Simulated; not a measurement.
# Al₂O₃: holes along c and perpendicular to it

Corundum (Al₂O₃) in the trigonal space group R3̄c; a = 4.761 Å and c = 12.996 Å. The plot compares the c axis with directions perpendicular to it, at 300 K. The bands were computed in the unnamed code with PBE on 12 × 12 × 12 k-points. Transport follows from them with one relaxation time τ for all states and with bands that stay as they are when carriers are added. The run uses the measured cell.

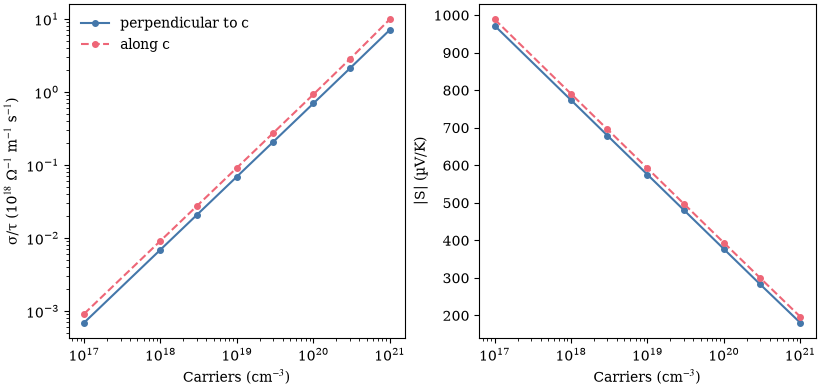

At 10²⁰ holes per cm³ σ/τ is 1.3 times as large along c as perpendicular to it, while |S| differs by 17 µV/K (377 perpendicular to c, 394 along it). The ratio is that of σ/τ; a relaxation time that depends on direction would change it. A crystal with so wide a gap can hardly be doped like this; the curves show what its bands alone would give.

Measured cost of this study's runs, whether or not they are used above (Al2O3, 10 atoms), all on 4 threads of Arm Neoverse N1, shared host:

| program | run | level | k-mesh | cutoff | dense mesh | wall time |
| --- | --- | --- | --- | --- | --- | --- |
| unnamed code | SCF | PBE, spin-orbit | 6×6×6 | 420 eV | – | 20 s |
| unnamed code | SCF, dense-mesh levels and bands, from a saved state | PBE, spin-orbit | 6×6×6 | 420 eV | 12×12×12 | 4 min |
| unnamed code | SCF and states at listed k-points, from a saved state | PBE, spin-orbit | 6×6×6 | 420 eV | – | 2.8 min |
| BoltzTraP2 | BoltzTraP2 interpolation and integration | PBE, spin-orbit | – | – | 12×12×12 | 6.6 s |
| unnamed code | SCF | PBE | 6×6×6 | 420 eV | – | 3.1 s |
| unnamed code | SCF, dense-mesh levels and bands, from a saved state | PBE | 6×6×6 | 420 eV | 12×12×12 | 14 s |
| unnamed code | SCF and states at listed k-points, from a saved state | PBE | 6×6×6 | 420 eV | – | 11 s |
